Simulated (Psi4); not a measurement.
**C2H6OS (dimethyl sulfoxide), step by step**

Aim: a structure relaxation (singlet C2H6OS, CAM-B3LYP/def2-SVPD), then the energy (doublet C2H6OS+, UCAM-B3LYP/def2-SVPD), then a structure relaxation (doublet C2H6OS+, UCAM-B3LYP/def2-SVPD), then the energy (doublet C2H6OS−, UCAM-B3LYP/def2-SVPD), then a structure relaxation (doublet C2H6OS−, UCAM-B3LYP/def2-SVPD) of C2H6OS. 

The calculation is run with Psi4 1.11.

**Measured values to compare with.**

From NIST CCCBDB, for the gas: dipole moment 3.96 D.

The results are compared with them further down.

### Step 1. The molecule

C2H6OS has 10 atoms, charge 0, and is taken as a singlet. As SMILES, `CS(C)=O`. Geometry: relaxed at PBE0-D4/def2-TZVP. The run starts from this shape.

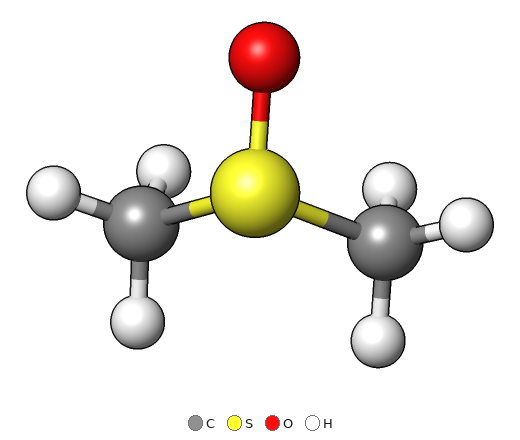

The structure, seen from a chosen angle (carbon grey, sulfur yellow, oxygen red, hydrogen white).

### Step 2. A structure relaxation at CAM-B3LYP/def2-SVPD (density fitting) (run 1)

The input, input.dat:

```
memory 1600 mb

molecule m {
  0 1
  C
  S 1 1.798761
  C 2 1.798759 1 96.35413
  O 2 1.481214 3 106.73448 1 -109.6317
  H 1 1.089891 2 106.73235 4 -67.0794
  H 1 1.091419 5 109.87445 2 -118.16653
  H 1 1.091442 5 109.79256 6 -122.63129
  H 3 1.09142 2 109.11976 4 -51.69717
  H 3 1.091442 8 111.22633 2 121.53657
  H 3 1.0899 8 109.87285 9 121.77815
  symmetry c1
}

set basis def2-SVPD
set reference rks

energy_value, wavefunction = opt("cam-b3lyp", return_wfn=True)
print_variables()
```

Run with:

```
$ psi4 -n 1 input.dat output.dat
```

output.dat:

```text
[...]
  Running in c1 symmetry.
[...]
  Nuclear repulsion =  185.060661360774645
[...]
  Multiplicity = 1
[...]
  Nalpha       = 21
  Nbeta        = 21
[...]
    Number of basis functions: 138
[...]
   @DF-RKS iter   1:  -552.58146138270058    5.83001e-02   6.09463e-03 DIIS/ADIIS
[...]
   @DF-RKS iter   7:  -552.89825652951095   -1.64846e-11   9.31509e-09 DIIS
[...]
  @DF-RKS Final Energy:  -552.89825652951095
   => Energetics <=
    Nuclear Repulsion Energy =            183.0150420622328511
    One-Electron Energy =               -1122.1138403961622316
    Two-Electron Energy =                 421.4607687037675987
    DFT Exchange-Correlation Energy =     -35.2602268993491705
    Empirical Dispersion Energy =           0.0000000000000000
    VV10 Nonlocal Energy =                  0.0000000000000000
    Total Energy =                       -552.8982565295109453
[...]
 Multipole Moments:
 ------------------------------------------------------------------------------------
     Multipole            Electronic (a.u.)      Nuclear  (a.u.)        Total (a.u.)
 ------------------------------------------------------------------------------------
 L = 1.  Multiply by 2.5417464519 to convert [e a0] to [Debye]
 Dipole X            :          0.4399705           -1.5651748           -1.1252043
 Dipole Y            :          3.4775142           -4.4882841           -1.0107699
 Dipole Z            :          3.0700828           -3.9624250           -0.8923422
 Magnitude           :                                                    1.7561365
[...]
  -Total Gradient:
     Atom            X                  Y                   Z
    ------   -----------------  -----------------  -----------------
       1        0.000073196572     0.000056721604    -0.000081448088
       2       -0.000029842434     0.000037282644     0.000034007427
       3        0.000074203386    -0.000073297877     0.000064162103
       4       -0.000001227886     0.000016917596     0.000015016686
       5        0.000006621948    -0.000005611417     0.000000663927
       6       -0.000022904247     0.000025445293     0.000016927754
       7        0.000035702316     0.000021450006     0.000057681996
       8       -0.000023426847     0.000018585015     0.000023524633
       9        0.000035337088     0.000060162773     0.000014465440
      10        0.000007022551     0.000000839918    -0.000005184595
[...]
```

Standard output:

```text
Optimizer: Optimization complete!
```

Wall time 52 s (1 thread of Intel Xeon 6975P-C (Granite Rapids), shared host); peak memory 1.3 GiB.

The path in brief:

| step | energy from the first frame kept (eV) | largest force (eV/Å) |
| --- | --- | --- |
| 0 | 0.0000 | 1.7246 |
| 1 | -0.0338 | 0.5989 |
| 2 | -0.0378 | 0.1119 |
| 3 | -0.0381 | 0.0342 |
| 4 | -0.0382 | 0.0063 |

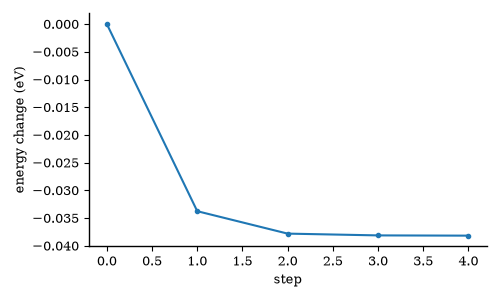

Energy along the run.

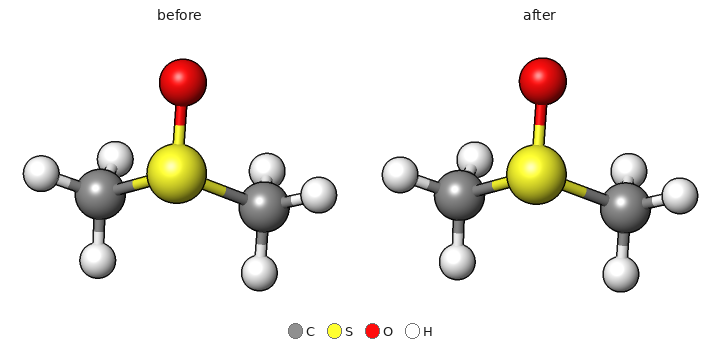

Before and after, at one scale.

After the run. Bond lengths: C1–S2 1.812 Å, S2–C3 1.812 Å, S2–O4 1.515 Å, C1–H5 1.095 Å, C1–H6 1.097 Å, C1–H7 1.098 Å, C3–H8 1.097 Å, C3–H9 1.098 Å, C3–H10 1.095 Å. Some angles: C1–S2–C3 97.1°, C1–S2–O4 105.8°, C3–S2–O4 105.8°, S2–C1–H5 106.8°, S2–C1–H6 108.7°, S2–C1–H7 110.0°, S2–C3–H8 108.7°, S2–C3–H9 110.0°, S2–C3–H10 106.8°, H5–C1–H6 109.9°.

### Step 3. The doublet cation: a single-point energy at UCAM-B3LYP/def2-SVPD (density fitting) (run 2)

The input, job.in:

```
memory 1600 mb

molecule m {
  1 2
  C
  S 1 R2
  C 2 R3 1 A3
  O 2 R4 3 A4 1 D4
  H 1 R5 2 A5 4 D5
  H 1 R6 5 A6 2 D6
  H 1 R7 5 A7 6 D7
  H 3 R8 2 A8 4 D8
  H 3 R9 8 A9 2 D9
  H 3 R10 8 A10 9 D10

  R2 = 1.812026
  R3 = 1.812024
  A3 = 97.12088
  R4 = 1.515158
  A4 = 105.79189
  D4 = -108.6836
  R5 = 1.095469
  A5 = 106.7726
  D5 = -68.17879
  R6 = 1.097333
  A6 = 109.92416
  D6 = -117.6842
  R7 = 1.097913
  A7 = 110.03451
  D7 = -122.93632
  R8 = 1.097333
  A8 = 108.65771
  D8 = -50.34886
  R9 = 1.097913
  A9 = 111.31441
  D9 = 121.31227
  R10 = 1.09547
  A10 = 109.92389
  D10 = 122.17949
  symmetry c1
}

set globals {
  basis def2-SVPD
  reference uks
}

energy('cam-b3lyp')
```

Run with:

```
$ psi4 job.in job.out -n 1
```

job.out:

```text
[...]
  Running in c1 symmetry.
[...]
  Nuclear repulsion =  183.015034831265780
[...]
  Multiplicity = 2
[...]
  Nalpha       = 21
  Nbeta        = 20
[...]
    Number of basis functions: 138
[...]
   @DF-UKS iter   1:  -552.27065921658414    2.59066e-01   5.63523e-03 DIIS/ADIIS
[...]
   @DF-UKS iter  11:  -552.56772937487119   -1.30926e-07   5.62007e-07 DIIS
[...]
   @S^2 Observed:                7.579242692E-01
[...]
    Orbital Energies [Eh]
    ---------------------
    Alpha Occupied:
       1A    -89.317116     2A    -19.523532     3A    -10.520538
       4A    -10.520480     5A     -8.396024     6A     -6.365854
       7A     -6.362024     8A     -6.361232     9A     -1.405636
      10A     -1.133805    11A     -1.023910    12A     -0.927696
      13A     -0.799769    14A     -0.784656    15A     -0.777673
      16A     -0.730548    17A     -0.710816    18A     -0.704888
      19A     -0.683119    20A     -0.631092    21A     -0.612776
    Alpha Virtual:
      22A     -0.175360    23A     -0.161113    24A     -0.128868
      25A     -0.107245    26A     -0.085565    27A     -0.076939
[...]
  @DF-UKS Final Energy:  -552.56772937487119
   => Energetics <=
    Nuclear Repulsion Energy =            183.0150348312657798
    One-Electron Energy =               -1111.3247772827785411
    Two-Electron Energy =                 410.7957416836595144
    DFT Exchange-Correlation Energy =     -35.0537286070178880
    Empirical Dispersion Energy =           0.0000000000000000
    VV10 Nonlocal Energy =                  0.0000000000000000
    Total Energy =                       -552.5677293748711918
[...]
 Multipole Moments:
 ------------------------------------------------------------------------------------
     Multipole            Electronic (a.u.)      Nuclear  (a.u.)        Total (a.u.)
 ------------------------------------------------------------------------------------
 L = 1.  Multiply by 2.5417464519 to convert [e a0] to [Debye]
 Dipole X            :          0.6937172           -1.5651734           -0.8714562
 Dipole Y            :          3.6327580           -4.4882845           -0.8555264
 Dipole Z            :          3.2071353           -3.9624238           -0.7552884
 Magnitude           :                                                    1.4359046
[...]
```

Wall time 16 s (1 thread of Intel Xeon 6975P-C (Granite Rapids), shared host); peak memory 1.2 GiB.

### Step 4. The doublet cation: a geometry optimisation at UCAM-B3LYP/def2-SVPD (density fitting) (run 3)

The input, c2h6os.dat:

```
memory 1600 mb

molecule system {
  1 2
  C     -0.537508     1.040701    -0.714505
  S      0.380623    -0.518030    -0.818587
  C      0.706488    -0.705575     0.954001
  O     -0.645063    -1.578473    -1.163742
  H     -0.870219     1.280056    -1.730411
  H     -1.406837     0.893071    -0.061350
  H      0.115917     1.837317    -0.335227
  H     -0.252525    -0.727056     1.486891
  H      1.341712     0.116740     1.308546
  H      1.225371    -1.662028     1.080538
  symmetry c1
}

set basis def2-SVPD
set reference uks
set geom_maxiter 50

optimize("cam-b3lyp")
```

Run with:

```
$ psi4 -i c2h6os.dat -o c2h6os.out -n 1
```

c2h6os.out:

```text
[...]
  Running in c1 symmetry.
[...]
  Nuclear repulsion =  183.015045064754020
[...]
  Multiplicity = 2
[...]
  Nalpha       = 21
  Nbeta        = 20
[...]
    Number of basis functions: 138
[...]
   @DF-UKS iter   1:  -552.27065924562044    2.59067e-01   5.63523e-03 DIIS/ADIIS
[...]
   @DF-UKS iter   8:  -552.57533732277489   -2.50111e-11   7.63222e-09 DIIS
[...]
   @S^2 Observed:                7.582696225E-01
[...]
  @DF-UKS Final Energy:  -552.57533732277489
   => Energetics <=
    Nuclear Repulsion Energy =            182.7410632249000173
    One-Electron Energy =               -1110.7981825794418000
    Two-Electron Energy =                 410.5407563997067086
    DFT Exchange-Correlation Energy =     -35.0589743679398183
    Empirical Dispersion Energy =           0.0000000000000000
    VV10 Nonlocal Energy =                  0.0000000000000000
    Total Energy =                       -552.5753373227749989
[...]
 Multipole Moments:
 ------------------------------------------------------------------------------------
     Multipole            Electronic (a.u.)      Nuclear  (a.u.)        Total (a.u.)
 ------------------------------------------------------------------------------------
 L = 1.  Multiply by 2.5417464519 to convert [e a0] to [Debye]
 Dipole X            :          0.4005579           -0.0044967            0.3960612
 Dipole Y            :         -2.7594799            3.9780124            1.2185326
 Dipole Z            :         -3.1867766            4.1668340            0.9800574
 Magnitude           :                                                    1.6131332
[...]
  -Total Gradient:
     Atom            X                  Y                   Z
    ------   -----------------  -----------------  -----------------
       1        0.000016580349    -0.000017305648     0.000002092504
       2       -0.000001067863     0.000025863555     0.000027846106
       3       -0.000001728998     0.000008421569    -0.000022439266
       4        0.000002764177     0.000018631922     0.000017445960
       5       -0.000001345129     0.000011953856     0.000001249338
       6        0.000000611471     0.000011148790     0.000008033259
       7       -0.000011168977     0.000019400367     0.000005663377
       8        0.000002403719     0.000008640884     0.000010427612
       9        0.000001746970     0.000001258526     0.000022991371
      10        0.000005546736     0.000002267591     0.000010486550
[...]
```

Standard output:

```text
Optimizer: Optimization complete!
```

It took 2.1 min on 1 thread of Intel Xeon 6975P-C (Granite Rapids), shared host; peak memory 1.3 GiB.

Steps, from the record of the run:

| step | energy from the first frame kept (eV) | largest force (eV/Å) |
| --- | --- | --- |
| 0 | 0.0000 | 1.9389 |
| 1 | -0.1721 | 0.6418 |
| 2 | -0.1973 | 0.4826 |
| 3 | -0.2060 | 0.1764 |
| 4 | -0.2069 | 0.0585 |
| 5 | -0.2070 | 0.0110 |
| 6 | -0.2070 | 0.0020 |

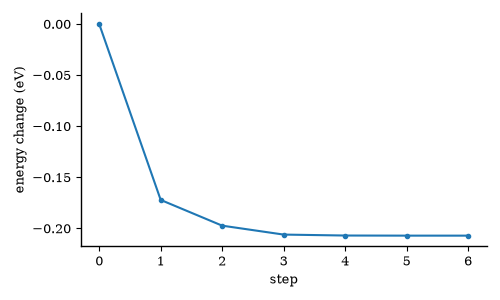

Energy along the run.

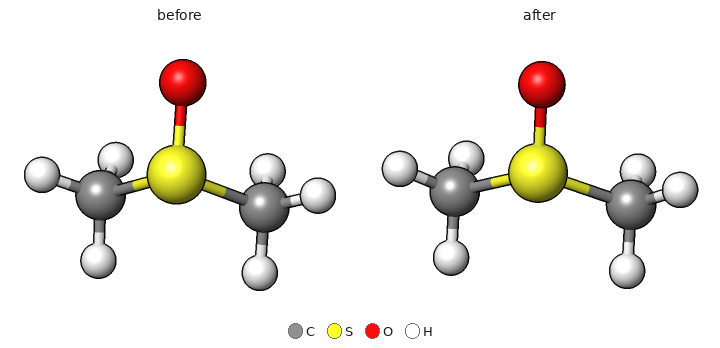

Before and after, at one scale.

After the run. Bond lengths: C1–S2 1.794 Å, S2–C3 1.794 Å, S2–O4 1.499 Å, C1–H5 1.098 Å, C1–H6 1.099 Å, C1–H7 1.098 Å, C3–H8 1.099 Å, C3–H9 1.098 Å, C3–H10 1.098 Å. Some angles: C1–S2–C3 109.3°, C1–S2–O4 110.8°, C3–S2–O4 110.8°, S2–C1–H5 106.4°, S2–C1–H6 108.4°, S2–C1–H7 107.4°, S2–C3–H8 108.4°, S2–C3–H9 107.4°, S2–C3–H10 106.4°, H5–C1–H6 111.6°.

### Step 5. The doublet anion: the energy at UCAM-B3LYP/def2-SVPD (density fitting) (run 4)

The input, input.dat:

```
memory 1600 mb

molecule mol {
  -1 2
  C
  S 1 1.812026
  C 2 1.812024 1 97.12088
  O 2 1.515158 3 105.79189 1 -108.6836
  H 1 1.095469 2 106.7726 4 -68.17879
  H 1 1.097333 5 109.92416 2 -117.6842
  H 1 1.097913 5 110.03451 6 -122.93632
  H 3 1.097333 2 108.65771 4 -50.34886
  H 3 1.097913 8 111.31441 2 121.31227
  H 3 1.09547 8 109.92389 9 122.17949
  symmetry c1
}

set globals {
  basis def2-SVPD
  reference uks
}

E, wfn = energy("cam-b3lyp", return_wfn=True)
```

Run with:

```
$ psi4 -n 1 input.dat output.dat
```

output.dat:

```text
[...]
  Running in c1 symmetry.
[...]
  Nuclear repulsion =  183.015034831265780
[...]
  Multiplicity = 2
[...]
  Nalpha       = 22
  Nbeta        = 21
[...]
    Number of basis functions: 138
[...]
   @DF-UKS iter   1:  -552.35659748752005    1.73128e-01   6.75684e-03 DIIS/ADIIS
[...]
   @DF-UKS iter  12:  -552.83029733524711   -1.31963e-07   3.95777e-07 DIIS
[...]
   @S^2 Observed:                7.510631734E-01
[...]
    Orbital Energies [Eh]
    ---------------------
    Alpha Occupied:
       1A    -88.875791     2A    -19.008010     3A    -10.132774
       4A    -10.132718     5A     -7.951917     6A     -5.921868
       7A     -5.920293     8A     -5.914423     9A     -0.922675
      10A     -0.714989    11A     -0.643914    12A     -0.520964
      13A     -0.387617    14A     -0.375029    15A     -0.374600
      16A     -0.342160    17A     -0.313685    18A     -0.303172
      19A     -0.264868    20A     -0.181906    21A     -0.138546
      22A      0.088344
    Alpha Virtual:
      23A      0.159974    24A      0.182310    25A      0.189942
[...]
  @DF-UKS Final Energy:  -552.83029733524711
   => Energetics <=
    Nuclear Repulsion Energy =            183.0150348312657798
    One-Electron Energy =               -1128.8511966205433055
    Two-Electron Energy =                 428.3430502939505118
    DFT Exchange-Correlation Energy =     -35.3371858399200178
    Empirical Dispersion Energy =           0.0000000000000000
    VV10 Nonlocal Energy =                  0.0000000000000000
    Total Energy =                       -552.8302973352469962
[...]
 Multipole Moments:
 ------------------------------------------------------------------------------------
     Multipole            Electronic (a.u.)      Nuclear  (a.u.)        Total (a.u.)
 ------------------------------------------------------------------------------------
 L = 1.  Multiply by 2.5417464519 to convert [e a0] to [Debye]
 Dipole X            :          1.8230007           -1.5651734            0.2578273
 Dipole Y            :          3.1305150           -4.4882845           -1.3577695
 Dipole Z            :          2.7637889           -3.9624238           -1.1986348
 Magnitude           :                                                    1.8294093
[...]
```

Run time: 17 s. Hardware: 1 thread of Intel Xeon 6975P-C (Granite Rapids), shared host; peak memory 1.2 GiB.

### Step 6. The doublet anion: a geometry optimisation at UCAM-B3LYP/def2-SVPD (density fitting) (run 5)

The input, input.in:

```
memory 1600 mb

molecule m {
  -1 2
  C     -1.01574291     1.96663987    -1.35021876
  S      0.71927323    -0.97893482    -1.54690524
  C      1.33506883    -1.33334351     1.80280061
  O     -1.21899240    -2.98288167    -2.19915366
  H     -1.64447558     2.41895526    -3.27000287
  H     -2.65853663     1.68765960    -0.11593470
  H      0.21905138     3.47202593    -0.63348722
  H     -0.47720309    -1.37393672     2.80981677
  H      2.53546822     0.22060663     2.47279356
  H      2.31561559    -3.14077773     2.04192089
  units au
  symmetry c1
}

set {
  reference    uks
  geom_maxiter 50
}

e_tot, wfn = optimize("cam-b3lyp/def2-SVPD", return_wfn=True)
print_variables()
```

Run with:

```
$ psi4 input.in input.out -n 1
```

input.out:

```text
[...]
  Running in c1 symmetry.
[...]
  Nuclear repulsion =  183.015045071113065
[...]
  Multiplicity = 2
[...]
  Nalpha       = 22
  Nbeta        = 21
[...]
    Number of basis functions: 138
[...]
   @DF-UKS iter   1:  -552.35659741673408    1.73129e-01   6.75684e-03 DIIS/ADIIS
[...]
   @DF-UKS iter  12:  -552.83652856561753   -2.53522e-11   9.26341e-09 DIIS
[...]
   @S^2 Observed:                7.533308820E-01
[...]
  @DF-UKS Final Energy:  -552.83652856561753
   => Energetics <=
    Nuclear Repulsion Energy =            176.7706926640111078
    One-Electron Energy =               -1117.9925958827006980
    Two-Electron Energy =                 423.6979044980858475
    DFT Exchange-Correlation Energy =     -35.3125298450138985
    Empirical Dispersion Energy =           0.0000000000000000
    VV10 Nonlocal Energy =                  0.0000000000000000
    Total Energy =                       -552.8365285656175274
[...]
 Multipole Moments:
 ------------------------------------------------------------------------------------
     Multipole            Electronic (a.u.)      Nuclear  (a.u.)        Total (a.u.)
 ------------------------------------------------------------------------------------
 L = 1.  Multiply by 2.5417464519 to convert [e a0] to [Debye]
 Dipole X            :          0.6757141           -0.7271329           -0.0514188
 Dipole Y            :         -3.5692868            4.3478591            0.7785724
 Dipole Z            :         -4.2360883            5.0913521            0.8552638
 Magnitude           :                                                    1.1577111
[...]
  -Total Gradient:
     Atom            X                  Y                   Z
    ------   -----------------  -----------------  -----------------
       1        0.000212314599    -0.000166074011    -0.000019581610
       2       -0.000297660301     0.000337777374    -0.000326329670
       3       -0.000071987766    -0.000035817634     0.000257996928
       4        0.000126185128    -0.000060777206     0.000138056332
       5       -0.000000208557     0.000017355766     0.000013041955
       6        0.000037944910     0.000006689892     0.000013211445
       7        0.000010576883     0.000019380262     0.000007189113
       8        0.000002339845     0.000009158595     0.000067720748
       9        0.000004544660     0.000018409691    -0.000009460648
      10        0.000011406495    -0.000014725132     0.000019926081
[...]
```

Standard output:

```text
Optimizer: Optimization complete!
```

Wall time 3.1 min (1 thread of Intel Xeon 6975P-C (Granite Rapids), shared host); peak memory 1.3 GiB.

The path in brief:

| step | energy from the first frame kept (eV) | largest force (eV/Å) |
| --- | --- | --- |
| 0 | 0.0000 | 1.9414 |
| 1 | -0.0926 | 0.7484 |
| 2 | -0.1410 | 0.4940 |
| 3 | -0.1632 | 0.2530 |
| 4 | -0.1675 | 0.1628 |
| 5 | -0.1692 | 0.1007 |
| 6 | -0.1695 | 0.0403 |
| 7 | -0.1695 | 0.0161 |
| 8 | -0.1696 | 0.0286 |

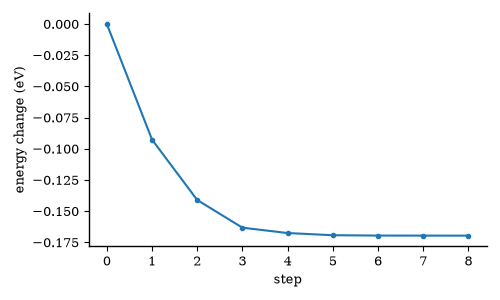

Energy along the run.

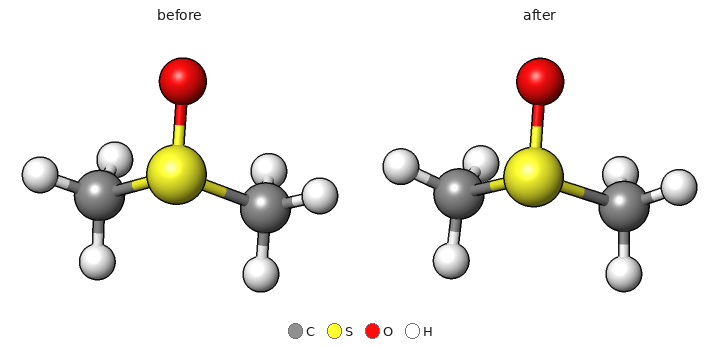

Before and after, at one scale.

After the run. Bond lengths: C1–S2 1.943 Å, S2–C3 1.942 Å, S2–O4 1.548 Å, C1–H5 1.094 Å, C1–H6 1.103 Å, C1–H7 1.101 Å, C3–H8 1.103 Å, C3–H9 1.101 Å, C3–H10 1.094 Å. Some angles: C1–S2–C3 88.1°, C1–S2–O4 102.1°, C3–S2–O4 102.3°, S2–C1–H5 103.8°, S2–C1–H6 112.3°, S2–C1–H7 108.3°, S2–C3–H8 112.3°, S2–C3–H9 108.4°, S2–C3–H10 103.8°, H5–C1–H6 110.8°.

### Step 7. Outcome

| quantity | value |
| --- | --- |
| run 1, CAM-B3LYP/def2-SVPD: total energy at the end | -552.89826 Eh |
| run 1, CAM-B3LYP/def2-SVPD: dipole moment | 4.46 D |
| run 1, CAM-B3LYP/def2-SVPD: HOMO energy | -8.11 eV |
| run 1, CAM-B3LYP/def2-SVPD: LUMO energy | 1.03 eV |
| run 1, CAM-B3LYP/def2-SVPD: HOMO–LUMO gap | 9.14 eV |
| doublet cation, run 2: total energy | -552.56773 Eh |
| doublet cation, run 2: HOMO energy (highest over α and β) | -16.67 eV |
| doublet cation, run 2: LUMO energy (lowest over α and β) | -9.93 eV |
| doublet cation, run 2: ⟨S²⟩ | 0.758 |
| doublet cation, run 3: total energy at the end | -552.57534 Eh |
| doublet cation, run 3: HOMO energy (highest over α and β) | -15.95 eV |
| doublet cation, run 3: LUMO energy (lowest over α and β) | -9.40 eV |
| doublet cation, run 3: ⟨S²⟩ | 0.758 |
| doublet anion, run 4: total energy | -552.83030 Eh |
| doublet anion, run 4: HOMO energy (highest over α and β) | 2.40 eV |
| doublet anion, run 4: LUMO energy (lowest over α and β) | 4.35 eV |
| doublet anion, run 4: ⟨S²⟩ | 0.751 |
| doublet anion, run 5: total energy at the end | -552.83653 Eh |
| doublet anion, run 5: HOMO energy (highest over α and β) | 1.89 eV |
| doublet anion, run 5: LUMO energy (lowest over α and β) | 4.86 eV |
| doublet anion, run 5: ⟨S²⟩ | 0.753 |
| adiabatic electron affinity (to the doublet anion, no zero-point term) | -1.680 eV |
| adiabatic ionisation energy (to the doublet cation, no zero-point term) | 8.787 eV |

In words: The adiabatic electron affinity (to the doublet anion, no zero-point term) is −1.68 eV (−39 kcal/mol). A negative value puts this state of the anion above the relaxed parent: the electron is not bound at this level, and such a value depends on the basis. The adiabatic ionisation energy (to the doublet cation, no zero-point term) is 8.79 eV (848 kJ/mol). The optimisation (run 1, CAM-B3LYP/def2-SVPD) took 5 steps and changed the energy by -0.038 eV. At CAM-B3LYP/def2-SVPD: Experiment gives 3.96 D for the dipole moment (NIST CCCBDB), so the computed value is 0.50 D (13 %) too high. The optimisation (doublet cation, run 3) took 7 steps and changed the energy by -0.207 eV.
